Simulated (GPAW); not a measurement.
# Ca2Ge (Fm-3m): G0W0 with GPAW, start to end

How does a plane-wave GW calculation on Ca2Ge (Fm-3m) run from the first input to the gap?

Method: LDA and many-body steps on it, plane waves, in GPAW 26.7.0.

### Step 1. Starting point

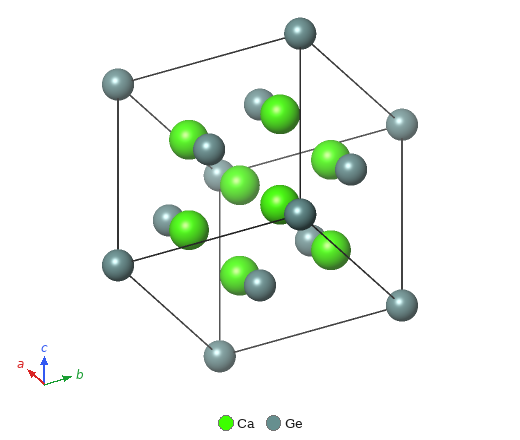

Start, viewed from a free direction; calcium green, germanium teal. This picture shows the conventional cell, with its axes. Some periodic images of atoms are drawn too.

As a file:

```cif
data_structure
_symmetry_space_group_name_H-M 'P 1'
_symmetry_Int_Tables_number 1
_cell_length_a 5.0823
_cell_length_b 5.0823
_cell_length_c 5.0823
_cell_angle_alpha 60.000
_cell_angle_beta 60.000
_cell_angle_gamma 60.000
_cell_volume 92.82
loop_
_atom_site_label
_atom_site_type_symbol
_atom_site_fract_x
_atom_site_fract_y
_atom_site_fract_z
_atom_site_occupancy
Ca1 Ca 0.75000 0.75000 0.75000 1
Ca2 Ca 0.25000 0.25000 0.25000 1
Ge3 Ge 0.00000 0.00000 0.00000 1
```

The cell and positions are those that the Materials Project relaxed with its own functionals (PBE, PBE+U or r2SCAN), kept fixed.

### Step 2. Ground state

This step: GPAW 26.7.0; DFT, LDA, plane waves, PAW.

The ground-state density comes first.

Input file run.py:

```python
import json
import numpy as np
from gpaw.mpi import world
from ase import Atoms
from gpaw import GPAW, PW, FermiDirac

atoms = Atoms(['Ca', 'Ca', 'Ge'],
    cell=[[0.0000000000, 3.5937053300, 3.5937053300],
      [3.5937053300, 0.0000000000, 3.5937053300],
      [3.5937053300, 3.5937053300, 0.0000000000]],
    scaled_positions=[[0.7500000000, 0.7500000000, 0.7500000000],
      [0.2500000000, 0.2500000000, 0.2500000000],
      [0.0000000000, 0.0000000000, 0.0000000000]],
    pbc=(True, True, True))
calc = GPAW(mode=PW(450),
    xc='LDA',
    kpts={'size': (6, 6, 6), 'gamma': True},
    occupations=FermiDirac(0.001),
    nbands=-7,
    convergence={'density': 1e-6, 'bands': -3},
    maxiter=100,
    txt='gs.txt')
atoms.calc = calc
res = {'energy': atoms.get_potential_energy()}
kpts = calc.get_ibz_k_points()
res['kpts'] = kpts
res['eigenvalues'] = [calc.get_eigenvalues(kpt=k) for k in range(len(kpts))]
res['n_electrons'] = calc.get_number_of_electrons()
calc.write('gs.gpw')

if world.rank == 0:
    with open('result.json', 'w') as f:
        json.dump(res, f, default=lambda x: x.tolist())
```

Run with:

```sh
> mpirun -n 4 gpaw python run.py
```

Numbers of over 12 decimals in the logs are rounded to 6 here.

The log of the run:

```text
__  _  _
 | _ |_)|_||  |
 |__||  | ||/\| - 26.7.0

Input parameters:
  mode=PW(ecut=450.000000),
  convergence={'density': 1e-06, 'bands': -3},
  kpts=MonkhorstPack(size=(6, 6, 6), gamma=True),
  maxiter=100,
  nbands=-7,
  occupations=Occupations(name='fermi-dirac', width=0.001, fixmagmom=False),
  xc=XC(name='LDA')
  [... matrices ...]
Diagonalizing LCAO Hamiltonian
Converting LCAO to pw mode

                        Ca

             Ca

       Ge

Atoms  # Å, Bohr magnetons
|   | symbol |        x |        y |        z |    initial magnetic moments |
| 0 |     Ca | 5.390558 | 5.390558 | 5.390558 | ( 0.0000,  0.0000,  0.0000) |
| 1 |     Ca | 1.796853 | 1.796853 | 1.796853 | ( 0.0000,  0.0000,  0.0000) |
| 2 |     Ge | 0.000000 | 0.000000 | 0.000000 | ( 0.0000,  0.0000,  0.0000) |

Unit cell  # Å
| periodic |        x |        y |        z |  lengths |    angles |
|      yes | 0.000000 | 3.593705 | 3.593705 | 5.082267 | 60.000000 |
|      yes | 3.593705 | 0.000000 | 3.593705 | 5.082267 | 60.000000 |
|      yes | 3.593705 | 3.593705 | 0.000000 | 5.082267 | 60.000000 |

Number of symmetries: 48
Symmetry operations  # r_c * U_cc + t_c -> r_c
|    | kind |            matrix            |
|  0 |  σ   |  1, 0, 0,  1, 0,-1,  1,-1, 0 |
|  1 |  C2  |  1, 0, 0,  1,-1, 0,  1, 0,-1 |
|  2 |  E   |  1, 0, 0,  0, 1, 0,  0, 0, 1 |
|  3 |  σ   |  1, 0, 0,  0, 0, 1,  0, 1, 0 |
|  4 |  C4  |  1, 0,-1,  1, 0, 0,  1,-1, 0 |
|  5 |  S6  |  1, 0,-1,  1,-1, 0,  1, 0, 0 |
|  6 |  σ   |  1, 0,-1,  0, 1,-1,  0, 0,-1 |
|  7 |  C3  |  1, 0,-1,  0, 0,-1,  0, 1,-1 |
|  8 |  S6  |  1,-1, 0,  1, 0, 0,  1, 0,-1 |
|  9 |  C4  |  1,-1, 0,  1, 0,-1,  1, 0, 0 |
| 10 |  C3  |  1,-1, 0,  0,-1, 1,  0,-1, 0 |
| 11 |  σ   |  1,-1, 0,  0,-1, 0,  0,-1, 1 |
| 12 |  σ   |  0, 1, 0,  1, 0, 0,  0, 0, 1 |
| 13 |  C4  |  0, 1, 0,  0, 1,-1, -1, 1, 0 |
| 14 |  C3  |  0, 1, 0,  0, 0, 1,  1, 0, 0 |
| 15 |  S6  |  0, 1, 0, -1, 1, 0,  0, 1,-1 |
| 16 |  C2  |  0, 1,-1,  1, 0,-1,  0, 0,-1 |
| 17 |  σ   |  0, 1,-1,  0, 1, 0, -1, 1, 0 |
| 18 |  S4  |  0, 1,-1,  0, 0,-1,  1, 0,-1 |
| 19 |  C4  |  0, 1,-1, -1, 1, 0,  0, 1, 0 |
| 20 |  C3  |  0, 0, 1,  1, 0, 0,  0, 1, 0 |
| 21 |  σ   |  0, 0, 1,  0, 1, 0,  1, 0, 0 |
| 22 |  S6  |  0, 0, 1,  0,-1, 1, -1, 0, 1 |
| 23 |  C4  |  0, 0, 1, -1, 0, 1,  0,-1, 1 |
| 24 |  S4  |  0, 0,-1,  1, 0,-1,  0, 1,-1 |
| 25 |  C3  |  0, 0,-1,  0, 1,-1,  1, 0,-1 |
| 26 |  C2  |  0, 0,-1,  0,-1, 0, -1, 0, 0 |
| 27 |  S6  |  0, 0,-1, -1, 0, 0,  0,-1, 0 |
| 28 |  S4  |  0,-1, 1,  1,-1, 0,  0,-1, 0 |
| 29 |  C4  |  0,-1, 1,  0, 0, 1, -1, 0, 1 |
| 30 |  C2  |  0,-1, 1,  0,-1, 0,  1,-1, 0 |
| 31 |  σ   |  0,-1, 1, -1, 0, 1,  0, 0, 1 |
| 32 |  C3  |  0,-1, 0,  1,-1, 0,  0,-1, 1 |
| 33 |  S6  |  0,-1, 0,  0, 0,-1, -1, 0, 0 |
| 34 |  S4  |  0,-1, 0,  0,-1, 1,  1,-1, 0 |
| 35 |  C2  |  0,-1, 0, -1, 0, 0,  0, 0,-1 |
| 36 |  C2  | -1, 1, 0,  0, 1, 0,  0, 1,-1 |
| 37 |  S6  | -1, 1, 0,  0, 1,-1,  0, 1, 0 |
| 38 |  S4  | -1, 1, 0, -1, 0, 1, -1, 0, 0 |
| 39 |  C3  | -1, 1, 0, -1, 0, 0, -1, 0, 1 |
| 40 |  S6  | -1, 0, 1,  0, 0, 1,  0,-1, 1 |
| 41 |  C2  | -1, 0, 1,  0,-1, 1,  0, 0, 1 |
| 42 |  C3  | -1, 0, 1, -1, 1, 0, -1, 0, 0 |
| 43 |  S4  | -1, 0, 1, -1, 0, 0, -1, 1, 0 |
| 44 |  C2  | -1, 0, 0,  0, 0,-1,  0,-1, 0 |
| 45 |  i   | -1, 0, 0,  0,-1, 0,  0, 0,-1 |
| 46 |  σ   | -1, 0, 0, -1, 1, 0, -1, 0, 1 |
| 47 |  C2  | -1, 0, 0, -1, 0, 1, -1, 1, 0 |

BZ-sampling:
  Number of BZ points: 216
  Number of IBZ points: 16

  Monkhorst-Pack size: [6, 6, 6]
  Monkhorst-Pack shift: [0.083333, 0.083333, 0.083333]

K-points  # in reciprocal-cell coordinates
|     |                                coordinates |     weight |
|   0 | (  0.00000000,   0.00000000,   0.00000000) | 0.00462963 |
|   1 | (  0.16666667,   0.16666667,   0.00000000) | 0.02777778 |
|   2 | (  0.16666667,   0.16666667,   0.16666667) | 0.03703704 |
|   3 | (  0.33333333,   0.16666667,   0.16666667) | 0.05555556 |
|   4 | (  0.33333333,   0.33333333,  -0.33333333) | 0.05555556 |
|   5 | (  0.33333333,   0.33333333,   0.00000000) | 0.02777778 |
|   6 | (  0.33333333,   0.33333333,   0.16666667) | 0.11111111 |
|   7 | (  0.33333333,   0.33333333,   0.33333333) | 0.03703704 |
|   8 | (  0.50000000,   0.33333333,  -0.33333333) | 0.11111111 |
|   9 | (  0.50000000,   0.33333333,  -0.16666667) | 0.05555556 |
| ... |                                            |            |
|  15 | (  0.50000000,   0.50000000,   0.50000000) | 0.01851852 |

Plane wave coefficients: 2044
Cutoff: 450.000000 eV

Spin-components: 1 (collinear spins)
Bands:           19
Projectors:      15
Spin-degeneracy: 2
Datatype:        complex128

  Storage: CPU
  Wave functions: 9_674_496 bytes (2_418_624 per core)
  Projectors: 11_202_048 bytes (2_800_512 per core)
  [... matrices ...]
Parallelization:
  kpt:    4
  domain: 1
  band:   1

Density:
  Valence electrons: 24.0
  Components: 1
  Grid points: [25 25 25]
  Charge: 0.0  # |e|

Potential:
  Grid points: [25 25 25]

species:
  Ca:
    name:    Calcium
    Z:       20.0
    valence: 10
    core:    10
    charge:  0.0  # [|e|]
    compensation charges:
      type: gauss
      rc: 0.37  # [Å]
      lmax: 2
    cutoffs:
      filter: 2.10  # [Å]
      core: 1.17  # [Å]
    projectors
    | kind |    occ | energy [eV] | rcut [Å] |
    |   3s |  2.000 |     -46.826 |    1.175 |
    |   4s |  2.000 |      -3.864 |    1.175 |
    |   3p |  6.000 |     -27.986 |    1.154 |
    |    p |        |      -0.774 |    1.154 |
    |    d |        |       0.000 |    0.937 |

    Using partial waves for Ca as LCAO basis

  Ge:
    name:    Germanium
    Z:       32.0
    valence: 4
    core:    28
    charge:  0.0  # [|e|]
    compensation charges:
      type: gauss
      rc: 0.32  # [Å]
      lmax: 2
    cutoffs:
      filter: 1.77  # [Å]
      core: 3.42  # [Å]
    projectors
    | kind |    occ | energy [eV] | rcut [Å] |
    |   4s |  2.000 |     -11.940 |    1.005 |
    |   4p |  2.000 |      -4.047 |    1.005 |
    |    s |        |      15.272 |    1.005 |
    |    p |        |      23.164 |    1.005 |
    |    d |        |       0.000 |    1.005 |

    Using partial waves for Ge as LCAO basis

Reference energy: -93950.643423  # eV

eigensolver:
  PPCG
  Converge bands: -3
  niter=2

density mixing:
  MSR1-Mixer
  Pratt-step length: 0.05
  Maximum mixing coefficient: 0.75
  Old densities: 10
  SVD Regularization: 0.005
  Good broyden scale: 1.0
  Trust region scale: 1.0
  Backstep threshold: 4.0
  History deletion threshold: 6.0
  Fourier metric: weight=20.0, sigma=0.015

occupation numbers:
  Fermi-Dirac:
    width: 0.0010  # eV

poisson solver:
  ecut: 3600.000000  # eV

xc functional:
  name: None

Initialization done in: 0.803 s

convergence criteria:
- Maximum integral of absolute [dens]ity change: 1e-06 electrons / valence electron
- Maximum [total energy] change in last 3 cyles: 0.0005 eV / valence electron
- Maximum integral of absolute [eigenst]ate change: 4e-08 eV^2 / valence electron
maximum number of iterations: 100

SCF iterations
|iter     |     time |      energy | eigst |  dens |
|iter:   1|  |  -12.013495 | +1.52 |       |
|iter:   2|  |  -12.081302 | +0.45 | -1.08 |
|iter:   3|  |  -11.762987 | -0.01 | -1.12 |
|iter:   4|  |  -11.735023 | -0.43 | -1.53 |
|iter:   5|  |  -11.719929 | -0.53 | -1.79 |
|iter:   6|  |  -11.719847 | -1.46 | -2.55 |
|iter:   7|  |  -11.719837c| -2.06 | -3.03 |
|iter:   8|  |  -11.719838c| -2.48 | -3.98 |
|iter:   9|  |  -11.719838c| -2.78 | -4.32 |
|iter:  10|  |  -11.719838c| -2.92 | -4.83 |
|iter:  11|  |  -11.719838c| -3.22 | -5.45 |
|iter:  12|  |  -11.719838c| -3.70 | -6.32c|
|iter:  13|  |  -11.719838c| -4.12 | -7.00c|
|iter:  14|  |  -11.719838c| -4.47 | -7.47c|
|iter:  15|  |  -11.719838c| -4.83 | -7.98c|
|iter:  16|  |  -11.719838c| -5.15 | -8.81c|
|iter:  17|  |  -11.719838c| -5.52 | -9.28c|
|iter:  18|  |  -11.719838c| -5.78 | -9.85c|
|iter:  19|  |  -11.719838c| -6.10 |-10.56c|
|iter:  20|  |  -11.719838c| -6.30 |-10.88c|
|iter:  21|  |  -11.719838c| -6.63 |-11.17c|
|iter:  22|  |  -11.719838c| -6.85 |-11.85c|
|iter:  23|  |  -11.719838c| -7.13 |-11.95c|
|iter:  24|  |  -11.719838c| -7.32 |-12.45c|
|iter:  25|  |  -11.719838c| -7.45c|-12.22c|

Converged in 25 steps
SCF loop duration: 5.190 s (0.208 s/step)
Energy contributions relative to reference atoms: (reference = -93950.643423)
  [... matrices ...]
Energy contributions:
  Kinetic:          10.038965
  Coulomb:          -3.865962
  Zero:             -1.136351
  External:          0.000000
  Xc:              -16.756490
  Entropy:          -0.000000
  Spinorbit:         0.000000
  ----------------------------
  Free energy:     -11.719838
  Extrapolated:    -11.719838

dipole moment: (-23.588818, -23.588818, -23.588818)  # |e|*Ang

Fermi level: 3.970
Eigenvalues  # (at kpt = [0.000, 0.000, 0.000])
| band index |      eig [eV] | occ [0-2] |
|          0 |       -36.860 |     2.000 |
|        ... |               |           |
|          4 |       -18.200 |     2.000 |
|          5 |       -18.063 |     2.000 |
|          6 |       -18.063 |     2.000 |
|          7 |       -18.063 |     2.000 |
|          8 |        -3.856 |     2.000 |
|          9 |         3.068 |     2.000 |
|         10 |         3.068 |     2.000 |
|         11 |         3.068 |     2.000 |
|         12 |         4.619 |     0.000 |
|         13 |         5.273 |     0.000 |
|         14 |         5.273 |     0.000 |
|         15 |         8.361 |     0.000 |
|         16 |         8.361 |     0.000 |
|         17 |         8.361 |     0.000 |
|         18 |         9.097 |     0.000 |

Gap: 0.548 eV
Transition (v -> c):
  (s=0, k=12, n=11, [0.50, 0.50, 0.00]) -> (s=0, k=12, n=12, [0.50, 0.50, 0.00])
No difference between direct/indirect transitions
# Writing to gs.gpw (mode='')
  [... matrices ...]
```

Run time: 7.5 s. Hardware: 4 MPI ranks of Arm Neoverse V2, shared host; peak memory 0.64 GiB; 29 s of CPU time.

Numbers from this step:

* total energy: -11.72 eV
* gap: 0.5484 eV
* k of the valence top: 0.5, 0.5, 0
* k of the conduction bottom: 0.5, 0.5, 0
* least direct gap: 0.5484 eV

The gap is direct, at (0.500, 0.500, 0.000).

### Step 3. Empty states on the mesh, 4×4×4 mesh, 322 bands

The sums over transitions need many empty states on a uniform mesh; this step solves for them.

Input file run.py:

```python
import json
import numpy as np
from gpaw.mpi import world
from gpaw import GPAW

calc = GPAW('gs.gpw').fixed_density(kpts={'size': (4, 4, 4), 'gamma': True},
    parallel={'domain': 1, 'band': 1},
    txt='nscf.txt')
calc.diagonalize_full_hamiltonian(nbands=322)
calc.write('full.gpw', mode='all')
res = {}
kpts = calc.get_ibz_k_points()
res['kpts'] = kpts
res['eigenvalues'] = [calc.get_eigenvalues(kpt=k) for k in range(len(kpts))]
res['n_electrons'] = calc.get_number_of_electrons()

if world.rank == 0:
    with open('result.json', 'w') as f:
        json.dump(res, f, default=lambda x: x.tolist())
```

Run with:

```sh
> mpirun -n 4 gpaw python run.py
```

The log of the run:

```text
Diagonalizing LCAO Hamiltonian
Converting LCAO to pw mode
convergence criteria:
- Maximum integral of absolute [eigenst]ate change: 4e-08 eV^2 / valence electron
maximum number of iterations: 100

SCF iterations
|iter     |     time |      energy | eigst |  dens |
|iter:   1|  |             | +1.44 |       |
|iter:   2|  |             | +0.63 |       |
|iter:   3|  |             | +0.07 |       |
[...]
|iter:  43|  |             | -7.35 |       |
|iter:  44|  |             | -7.30 |       |
|iter:  45|  |             | -7.51c|       |
SCF steps: 45
  __  _  _
 | _ |_)|_||  |
 |__||  | ||/\| - 26.7.0

Input parameters:
  mode=PW(ecut=450.000000),
  convergence={'density': 1e-06, 'bands': -3},
  gpts=array([25, 25, 25]),
  kpts=MonkhorstPack(size=(4, 4, 4), gamma=True),
  maxiter=100,
  nbands=19,
  occupations=Occupations(name='fermi-dirac', width=0.001, fixmagmom=False),
  parallel={'domain': 1, 'band': 1},
  xc=XC(name='LDA')
Matrix size: 2020x2020
# Writing to full.gpw (mode='all')
  [... matrices ...]

timing:  # [seconds]
  Total: 14.153  # ━━━━━━━━━━━━━━━━━━━━━━━━━━━━━━━━━━━━━━━━━━━━━━━━━━━━━━━━━━
```

It took 20 s on 4 MPI ranks; peak memory 1.9 GiB.

Numbers from this step:

| Quantity | Value |
| --- | --- |
| gap | 0.5484 eV |
| k of the valence top | 0.5, 0.5, 0 |
| k of the conduction bottom | 0.5, 0.5, 0 |
| least direct gap | 0.5484 eV |
| k points computed | 8 |
| lowest point of the top converged band, above the valence top | 118.9296 eV |

On this mesh the gap is 0.548 eV.

[end of part 1 of 2]

[Paths, hosts, dates, memory and timing lines, banners, echoed tables and standing remarks are left out of the program output.]

[Logs are printed without paths, hosts, clocks, repeated set-up lines and the standing remarks that a program may print on its own settings, such as how far it seeks lower states.]

[Runs of the session that timed out or met a known fault of the program may be left out.]

[Hosts, paths, dates, database ids (printed as entryN), source tags and the programs' standing remarks are cut or masked in the printed files.]
